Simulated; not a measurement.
**AlBH (doublet): inputs that go wrong at scale of all distances = 0.885**

2 inputs are run for AlBH (doublet) as typed; the log has to tell whether the result can be used and what must change.

Program: an electronic-structure code, Gaussian basis. Level of theory: the settings change from run to run. These are calculated values, not measurements.

10 further runs of the same task are left out: 6 that didn't finish, 4 set aside as unsound or not needed.

### 1 The system

The geometry derives from a PBE0/def2-TZVP stationary point (not a proven minimum). All distances are scaled together.

3 atoms, charge 0, spin multiplicity 2.

Atoms are counted from 1 here; the program's logs count them from 0.

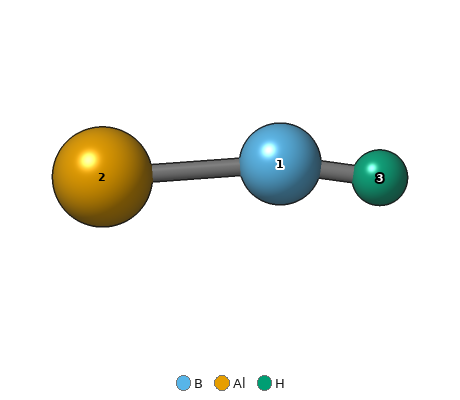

The geometry (boron blue, aluminium amber, hydrogen teal); atoms are numbered from 1 in the order of the file.

### 2 Try 1

Contents of in.yaml:

```yaml
crystal:
  periodic: [false, false, false]
  atoms:
    - {symbol: B, position_ang: [0.000000, -0.081404, 0.278188]}
    - {symbol: Al, position_ang: [0.000000, -0.029516, -1.597459]}
    - {symbol: H, position_ang: [0.000000, 0.110920, 1.319271]}
basis:
  gaussian: {orbitals: 6-31G}
magnetization: {spin_polarized: false, initial_magnetization: 2}
hamiltonian: {pseudopotentials: {relativity: scalar}}
correlation: {method: fic_mrcisd_q, electrons: outside_noble_gas, active_space: {window: {electrons: 1, orbitals: 9}}}
```

Command:

```sh
dft run in.yaml --threads 1 --pin off --events-out ev --progress --plain --max-ram 2393MiB
```

The log of the run:

```text
Error: a molecule whose nuclei and cores have a total charge of 19 cannot have a net charge of 0 together with 2 unpaired electrons
```

It took 0.03 s on 1 thread of Intel Xeon 6975P-C, shared host.

What is wrong: The run was refused. The number of unpaired electrons doesn't fit the electron count. Fix: make charge and initial_magnetization agree.

### 3 Try 2

Contents of in.yaml:

```yaml
crystal:
  periodic: [false, false, false]
  atoms:
    - {symbol: B, position_ang: [0.000000, -0.081404, 0.278188]}
    - {symbol: Al, position_ang: [0.000000, -0.029516, -1.597459]}
    - {symbol: H, position_ang: [0.000000, 0.110920, 1.319271]}
basis:
  gaussian: {orbitals: STO-3G}
magnetization: {spin_polarized: false, initial_magnetization: 1}
correlation: {active_space: {window: {electrons: 7, orbitals: 2}}}
```

Launched as before.

The log of the run:

```text
Functional definition: HF
  name "HF"
  cite "Fock, Z. Phys. 61, 126 (1930) doi:10.1007/BF01340294"
  parent pbe
  exchange = exact_x
  correlation = 0
166 factors; integrals over basis functions are off by at most 1.3e-4 eV
mean field evaluation 1: about -7176.1530 eV, gradient 9.2e0 eV
mean field evaluation 2: about -7176.1596 eV, gradient 9.1e0 eV
mean field evaluation 4: about -7176.8579 eV, gradient 5.8e-1 eV
mean field evaluation 8: about -7176.8654 eV, gradient 4.4e-3 eV
mean field evaluation 16: about -7176.8763 eV, gradient 5.5e-2 eV
mean field evaluation 32: about -7176.8654 eV, gradient 3.9e-3 eV
mean field evaluation 64: about -7175.9736 eV, gradient 9.2e0 eV
mean field evaluation 96: about -7171.4562 eV, gradient 4.8e0 eV
mean field evaluation 128: about -7171.5255 eV, gradient 4.2e0 eV
mean field -7176.88026108 eV, -263.7454849304 hartree, gradient 3.2e-6 eV, S^2 0.750000; 11 other end points of the search recorded, 0 dependent functions left out
reference -7176.88026108 eV, -263.7454849304 hartree; 10, 9 occupied and 5, 6 virtual orbitals, 166 factors
Error: 7 electrons in 2 orbitals form no window around the highest filled level of the reference
```

Wall time 0.18 s (1 thread of Intel Xeon 6975P-C, shared host).

What is wrong: The run stopped with an error. The active window can't be built from these electrons and orbitals. Fix: choose counts that fit the spin, the electrons and the basis.

### 4 Summary

```
try                level                ended                                                               cause    time
  1  MRCISD+Q(1,9)/6-31G              refused     the number of unpaired electrons doesn't fit the electron count  0.03 s
  2   CASSCF(7,2)/STO-3G  stopped by an error  the active window can't be built from these electrons and orbitals  0.18 s
```

1 refused, 1 stopped by an error.
